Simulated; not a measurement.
# Band extrema and thermoelectric coefficients of Ta2O5, part 3 of 4

Aim: where do the bands of Ta2O5 have their extrema, how heavy are electrons and holes, and what Seebeck coefficient follows?

DFT PBEsol, scalar-relativistic, plane waves, PAW; PAW set soft_1.

So far, gap on the ground-state mesh (eV): step 2 (a first look on a coarse mesh) 2.53; step 3 (relaxing cell and atoms, k-mesh 6×6×4, smearing width 0.02 eV) 2.22.

## Step 6: Band mesh and path

A mesh of 6×6×6 points at fixed density shows where the extrema lie and feeds the interpolation.

input.yaml

```yaml
crystal:
  lattice:
    - [3.8286997923, 0.0049886043, -0.2749094326]
    - [-0.0034156674, 3.8651541696, 0.0223580206]
    - [-1.4495085529, -0.0634506109, 6.6157202442]
  atoms:
    - { symbol: Ta, position: [0.8518923596, 0.0169165597, 1.0538249711] }
    - { symbol: Ta, position: [0.5595247726, 0.9831053275, 0.469042059] }
    - { symbol: O, position: [0.8552035849, 0.505075345, 1.0605228311] }
    - { symbol: O, position: [0.5562337301, 0.4949188831, 0.462332499] }
    - { symbol: O, position: [0.3908251666, 0.0008966322, 0.1316913852] }
    - { symbol: O, position: [1.0205986948, 0.9990939448, 0.3911580663] }
    - { symbol: O, position: [0.7057216915, -6.6923e-06, 0.7614281883] }
kpoints:
  mp_grid: { grid: [6, 6, 6] }
  band_path:
    path:
      - [[0.0, 0.0, 0.0], [0.54365827, 2.01e-06, -0.27182913]]
      - [[0.45632392, 1.69e-06, 0.27183804], [-1.781e-05, 0.0, 0.5000089], [0.0, 0.0, 0.0], [-1.781e-05, -0.5, 0.5000089], [0.45686368, -0.49999831, 0.27156816]]
      - [[0.54311852, -0.49999799, -0.27155926], [0.0, -0.5, 0.0], [0.0, 0.0, 0.0]]
      - [[0.4999911, -0.49999815, 4.45e-06], [0.0, 0.0, 0.0], [0.4999911, 1.85e-06, 4.45e-06]]
    npoints: 8
hamiltonian:
  xc: pbesol
  pseudopotentials: { kind: paw, paw: { folder: soft_1 }, xc_functional: pbe }
scf:
  occupations: { method: gaussian, width: 0.01 }
  n_extra_bands: 13
output:
  eigenvalues: true
  boltztrap: { nscf_kmesh: [6, 6, 6] }
basis:
  ecutwfc: 600.0
checkpoint:
  read: start.run
  write: ck
  compress: false
  write_wavefunctions: false
  write_every: 100000
```

The run is started by

```sh
dft run input.yaml --threads 4 --pin off --max-ram 16384MiB --backend cpu --events-out ev --progress --plain --runs-dir out
```

Numbers of over 12 decimals in the logs are rounded to 6 here.

The log of the run:

```text
Warning: checkpoint.read: basis.xc_grid differs: saved 2, current 1 (points along each axis for each point of the dense box; where the key is left out runs that use forces, runs that use the stress, dielectric runs by a finite field, finite-displacement phonons, runs of phonons.displacement_patterns under a GGA or a meta-GGA, phonons by method: dfpt, dielectric runs by the response, runs on support functions, runs on [...]
[...]
Crystal: 7 atoms, lattice volume = 96.368 Å³
Basis set: ecut = 600 eV, 3217 PW (Γ)
Bands: 41, of which v1, the nominal top of the filled ones, is band 28 counted from 1 (27 counted from 0)
Symmetry: 1 space group operations
[...]
k-points: 112 of 216 (time reversal used)
[...]
SCF iter   2: F=-22426.493164 eV  HF=-22426.493164 eV  |F-HF|=5.42e-10  |Δ(HF+E_count)|=   9.78e-7  Δρ=1.60e-6  dr2=4.47e-10  ethr=2.76e-12  ⟨swp⟩=5.9  Hψ=13095  notcnv=0
SCF 1 converged in 2 iterations: F = -22426.493164 eV  dr2 = 4.47e-10
[...]
NSCF: frozen V_eff on 76 k-points
[...]
SCF converged after 2 iterations
Free energy (F): -22426.493164 eV
[...]
Internal energy: -22426.493164 eV  (E = F + TS)
E sigma→0 (E₀):  -22426.493164 eV
Fermi energy:    8.047387 eV
[...]
--- Band table (eV; the first three rows and the last of 112) ---
  k-point 0: bands = [... 24 lower, 6.0148, 6.1224, 6.2872, 6.3404, 9.2348, 9.6080, 9.8303, 11.2852, ... 9 higher]
  k-point 1: bands = [... 24 lower, 6.0156, 6.0703, 6.2625, 6.3016, 9.2139, 9.6320, 9.8071, 11.2505, ... 9 higher]
  k-point 2: bands = [... 24 lower, 5.9466, 6.0188, 6.1935, 6.2202, 9.1765, 9.6762, 9.7662, 11.1762, ... 9 higher]
  k-point 111: bands = [... 24 lower, 4.9805, 6.3132, 6.8192, 6.9353, 10.2060, 12.0007, 12.5710, 13.1736, ... 9 higher]
```

Elapsed: 36 s, on 4 threads of Arm Neoverse V1, shared host; peak memory 0.79 GiB.

Numbers from this step:

```yaml
free_energy: -22426.4932 eV
```

Electronic bands along the path, in eV, zero at the Fermi level of the run; v1 is the highest filled band, c1 the lowest empty one:

```csv
point,v4,v3,v2,v1,c1,c2,c3,c4
Γ,-2.03,-1.93,-1.76,-1.71,1.19,1.56,1.78,3.24
C,-2.24,-2.24,-2.06,-1.89,1.44,2.21,3.00,3.55
jump to C2,-2.24,-2.24,-2.06,-1.89,1.44,2.21,3.00,3.55
Y2,-2.03,-2.02,-1.92,-1.87,1.11,1.65,1.70,3.09
Γ,-2.03,-1.93,-1.76,-1.71,1.19,1.56,1.78,3.24
M2,-3.28,-2.92,-2.45,-1.40,3.03,4.42,4.43,4.52
D,-3.36,-1.70,-1.22,-1.15,2.28,3.83,4.51,5.10
jump to D2,-3.36,-1.70,-1.22,-1.15,2.28,3.83,4.51,5.10
A,-3.47,-2.90,-2.77,-1.40,3.18,4.38,4.65,4.68
Γ,-2.03,-1.93,-1.76,-1.71,1.19,1.56,1.78,3.24
jump to L2,-3.07,-1.74,-1.23,-1.11,2.16,3.95,4.52,5.13
Γ,-2.03,-1.93,-1.76,-1.71,1.19,1.56,1.78,3.24
V2,-2.27,-2.22,-2.06,-1.87,1.48,2.08,2.94,3.60
```

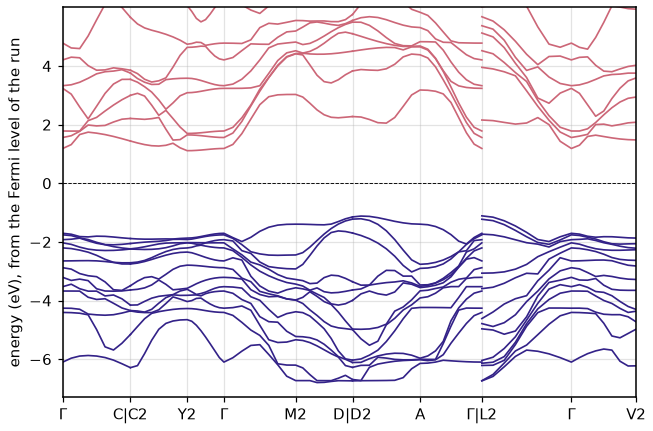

Electronic bands along the path; lines of filled and empty bands in two colours.

On this path the gap is indirect, 2.22 eV, with the valence top at L2 and the conduction bottom at Y2. The least direct gap is 2.89 eV.

## Step 7: Search between mesh points

An extremum need not lie on a mesh point. Small steps around each candidate give slope and curvature, and a Newton step moves towards the true extremum.

input.yaml, the sections that differ from step 6:

```yaml
kpoints:
  mp_grid: { grid: [6, 6, 6] }
output:
  eigenvalues: true
  eigenstates:
    kpoints:
      - [0.333333333, 0.0, 0.333333333]
      - [0.38245578, -4.3823e-05, 0.314736052]
      - [0.333397337, 0.049590159, 0.332519258]
      - [0.329806229, 0.000286855, 0.418213419]
      - [0.368113407, 0.03503455, 0.319607432]
      - [0.368022891, -0.035096525, 0.320758708]
      - [0.365574109, 0.000171849, 0.380202354]
      - [0.370562188, -0.000233825, 0.260163785]
      - [0.330884552, 0.035268375, 0.39277698]
      - [0.335872631, 0.034862701, 0.272738411]
      - [0.284210886, 4.3823e-05, 0.351930615]
      - [0.333269329, -0.049590159, 0.334147408]
      - [0.336860438, -0.000286855, 0.248453247]
      - [0.29855326, -0.03503455, 0.347059235]
      - [0.298643776, 0.035096525, 0.345907959]
      - [0.301092557, -0.000171849, 0.286464313]
      - [0.296104478, 0.000233825, 0.406502882]
      - [0.335782115, -0.035268375, 0.273889687]
      - [0.330794036, -0.034862701, 0.393928256]
# crystal, hamiltonian, scf, basis, checkpoint: as in step 6
```

The log of the run:

```text
[...]
Crystal: 7 atoms, lattice volume = 96.368 Å³
Basis set: ecut = 600 eV, 3217 PW (Γ)
Bands: 41, of which v1, the nominal top of the filled ones, is band 28 counted from 1 (27 counted from 0)
Symmetry: 1 space group operations
[...]
k-points: 112 of 216 (time reversal used)
[...]
SCF iter   2: F=-22426.493164 eV  HF=-22426.493164 eV  |F-HF|=5.42e-10  |Δ(HF+E_count)|=   9.78e-7  Δρ=1.60e-6  dr2=4.47e-10  ethr=2.76e-12  ⟨swp⟩=5.9  Hψ=13095  notcnv=0
SCF 1 converged in 2 iterations: F = -22426.493164 eV  dr2 = 4.47e-10
[...]
SCF converged after 2 iterations
Free energy (F): -22426.493164 eV
[...]
Internal energy: -22426.493164 eV  (E = F + TS)
E sigma→0 (E₀):  -22426.493164 eV
Fermi energy:    8.047387 eV
[...]
--- Band table (eV; the first three rows and the last of 112) ---
  k-point 0: bands = [... 24 lower, 6.0148, 6.1224, 6.2872, 6.3404, 9.2348, 9.6080, 9.8303, 11.2852, ... 9 higher]
  k-point 1: bands = [... 24 lower, 6.0156, 6.0703, 6.2625, 6.3016, 9.2139, 9.6320, 9.8071, 11.2505, ... 9 higher]
  k-point 2: bands = [... 24 lower, 5.9466, 6.0188, 6.1935, 6.2202, 9.1765, 9.6762, 9.7662, 11.1762, ... 9 higher]
  k-point 111: bands = [... 24 lower, 4.9805, 6.3132, 6.8192, 6.9353, 10.2060, 12.0007, 12.5710, 13.1736, ... 9 higher]
```

Wall time 17 s (4 threads); peak memory 0.79 GiB.

## Step 8: Search between mesh points

input.yaml, the sections that differ from step 7:

```yaml
output:
  eigenvalues: true
  eigenstates:
    kpoints:
      - [0.259459904, -1.472e-06, 0.370286579]
      - [0.275834053, -1.6079e-05, 0.364087486]
      - [0.259481239, 0.016528581, 0.370015221]
      - [0.258284203, 9.4147e-05, 0.398579941]
      - [0.271053262, 0.011676712, 0.365711279]
      - [0.27102309, -0.011700313, 0.366095037]
      - [0.270206829, 5.5812e-05, 0.385909586]
      - [0.271869522, -7.9413e-05, 0.34589673]
      - [0.258643643, 0.011754653, 0.390101128]
      - [0.260306336, 0.011619429, 0.350088272]
      - [0.243085755, 1.3136e-05, 0.376485673]
      - [0.259438569, -0.016531525, 0.370557938]
      - [0.260635605, -9.709e-05, 0.341993217]
      - [0.247866546, -0.011679655, 0.37486188]
      - [0.247896718, 0.01169737, 0.374478121]
      - [0.248712979, -5.8755e-05, 0.354663572]
      - [0.247050286, 7.647e-05, 0.394676429]
      - [0.260276165, -0.011757596, 0.350472031]
      - [0.258613472, -0.011622372, 0.390484887]
# crystal, kpoints, hamiltonian, scf, basis, checkpoint: as in step 7
```

The log of the run:

```text
[...]
Crystal: 7 atoms, lattice volume = 96.368 Å³
Basis set: ecut = 600 eV, 3217 PW (Γ)
Bands: 41, of which v1, the nominal top of the filled ones, is band 28 counted from 1 (27 counted from 0)
Symmetry: 1 space group operations
[...]
k-points: 112 of 216 (time reversal used)
[...]
--- Band table (eV; the first three rows and the last of 112) ---
  k-point 0: bands = [... 24 lower, 6.0148, 6.1224, 6.2872, 6.3404, 9.2348, 9.6080, 9.8303, 11.2852, ... 9 higher]
  k-point 1: bands = [... 24 lower, 6.0156, 6.0703, 6.2625, 6.3016, 9.2139, 9.6320, 9.8071, 11.2505, ... 9 higher]
  k-point 2: bands = [... 24 lower, 5.9466, 6.0188, 6.1935, 6.2202, 9.1765, 9.6762, 9.7662, 11.1762, ... 9 higher]
  k-point 111: bands = [... 24 lower, 4.9805, 6.3132, 6.8192, 6.9353, 10.2060, 12.0007, 12.5710, 13.1736, ... 9 higher]
[key lines of the parts left out:]
SCF converged after 2 iterations
Free energy (F): -22426.493164 eV
Fermi energy:    8.047387 eV
```

Wall time 17 s (4 threads); peak memory 0.79 GiB.

## Step 9: Effective masses

Central differences along 13 directions give the curvature at each extremum. Two step lengths are used, which the caption names.

input.yaml, the sections that differ from step 8:

```yaml
output:
  eigenvalues: true
  eigenstates:
    kpoints:
      - [0.0, 0.0, -0.5]
      - [0.004874852, -4.349e-06, -0.501845572]
      - [6.352e-06, 0.004921267, -0.500080788]
      - [-0.000350026, 2.8467e-05, -0.491576603]
      - [0.003451532, 0.003476786, -0.501362142]
      - [0.00344255, -0.003482937, -0.501247891]
      - [0.003199535, 1.7054e-05, -0.495348775]
      - [0.003694546, -2.3204e-05, -0.507261257]
      [... 204 more points cut here ...]
# crystal, kpoints, hamiltonian, scf, basis, checkpoint: as in step 8
```

The log of the run:

```text
[...]
Crystal: 7 atoms, lattice volume = 96.368 Å³
Basis set: ecut = 600 eV, 3217 PW (Γ)
Bands: 41, of which v1, the nominal top of the filled ones, is band 28 counted from 1 (27 counted from 0)
Symmetry: 1 space group operations
[...]
k-points: 112 of 216 (time reversal used)
[...]
SCF iter   2: F=-22426.493164 eV  HF=-22426.493164 eV  |F-HF|=5.42e-10  |Δ(HF+E_count)|=   9.78e-7  Δρ=1.60e-6  dr2=4.47e-10  ethr=2.76e-12  ⟨swp⟩=5.9  Hψ=13095  notcnv=0
SCF 1 converged in 2 iterations: F = -22426.493164 eV  dr2 = 4.47e-10
[...]
SCF converged after 2 iterations
Free energy (F): -22426.493164 eV
[...]
Internal energy: -22426.493164 eV  (E = F + TS)
E sigma→0 (E₀):  -22426.493164 eV
Fermi energy:    8.047387 eV
[...]
--- Band table (eV; the first three rows and the last of 112) ---
  k-point 0: bands = [... 24 lower, 6.0148, 6.1224, 6.2872, 6.3404, 9.2348, 9.6080, 9.8303, 11.2852, ... 9 higher]
  k-point 1: bands = [... 24 lower, 6.0156, 6.0703, 6.2625, 6.3016, 9.2139, 9.6320, 9.8071, 11.2505, ... 9 higher]
  k-point 2: bands = [... 24 lower, 5.9466, 6.0188, 6.1935, 6.2202, 9.1765, 9.6762, 9.7662, 11.1762, ... 9 higher]
  k-point 111: bands = [... 24 lower, 4.9805, 6.3132, 6.8192, 6.9353, 10.2060, 12.0007, 12.5710, 13.1736, ... 9 higher]
```

It took 47 s on 4 threads; peak memory 0.92 GiB.

This step gave:

| Property | Result |
| --- | --- |
| gap | 2.224 eV |
| least direct gap at the extrema | 2.983 eV |

Principal masses from central differences at 0.008 and 0.03 1/Å; none where several bands meet, where no mass tensor could be fitted or where the gap at the point is too small for a parabola. Band extrema:

| band | point | k1 | k2 | k3 | valleys in the zone | degeneracy | E - E_VBM (eV) | direct gap there (eV) | m1 (m_e) | m2 (m_e) | m3 (m_e) | DOS mass of one valley (m_e) | conductivity mass (m_e) | non-parabolicity (1/eV) |
| --- | --- | --- | --- | --- | --- | --- | --- | --- | --- | --- | --- | --- | --- | --- |
| conduction | Y_2 | 0 | 0 | -0.5 | 1 | 1 | 2.224 | 2.983 | 0.24 | 0.331 | 5.54 | 0.76 | 0.407 | - |
| conduction | (0.24,0,-0.62) | 0.2361 | 0 | 0.382 | 2 | 1 | 2.381 | 3.172 | 0.254 | 1.52 | 1.93 | 0.906 | 0.587 | - |
| valence | L_2 | -0.5 | -0.5 | 0 | 1 | 1 | 0 | 3.27 | 1.23 | 1.88 | 16.2 | 3.35 | 2.14 | - |
| valence | (-0.5,-0.5,0.5) | -0.5 | -0.5 | -0.5 | 1 | 1 | -1.00e-4 | 3.271 | 1.23 | 1.88 | 16.3 | 3.36 | 2.14 | - |

Cartesian directions of the cell. Directional masses, by row:

| band | point | branch from the edge | offset from the edge (eV) | m along 100 (m_e) | m along 010 (m_e) | m along 001 (m_e) | m along 110 (m_e) | m along 101 (m_e) | m along 011 (m_e) | m along 111 (m_e) |
| --- | --- | --- | --- | --- | --- | --- | --- | --- | --- | --- |
| conduction | Y_2 | 1 | 0 | 0.333 | 0.24 | 5.03 | 0.28 | 0.715 | 0.483 | 0.446 |
| conduction | (0.24,0,-0.62) | 1 | 0 | 1.92 | 0.255 | 1.51 | 0.449 | 1.67 | 0.416 | 0.56 |
| valence | L_2 | 1 | 0 | 2.19 | 1.23 | 7.25 | 1.55 | 8.01 | 2.02 | 2.65 |
| valence | L_2 | 2 | 0.1162 | 1.59 | 1.64 | - | 1.64 | 12.9 | 5.15 | 4.2 |
| valence | (-0.5,-0.5,0.5) | 1 | 0 | 2.01 | 1.23 | 10.5 | 1.56 | 2.39 | 2.1 | 1.8 |
| valence | (-0.5,-0.5,0.5) | 2 | 0.1161 | 1.53 | 1.64 | - | 1.57 | 4.15 | 5.51 | 2.8 |

The refined gap is 2.224 eV, within a few meV of the value on the ground-state mesh. Spin–orbit coupling is left out, and with these heavy atoms it can move the edges and change the masses.

(Continued in part 4 of 4.)

[Launcher and loader lines and one remark on files are left out of these logs.]

[Logs are printed without paths, hosts, clocks, repeated set-up lines and the standing remarks that a program may print on its own settings, such as how far it seeks lower states.]

[Hosts, paths, dates, database ids (printed as entryN), source tags and the programs' standing remarks are cut or masked in the printed files.]
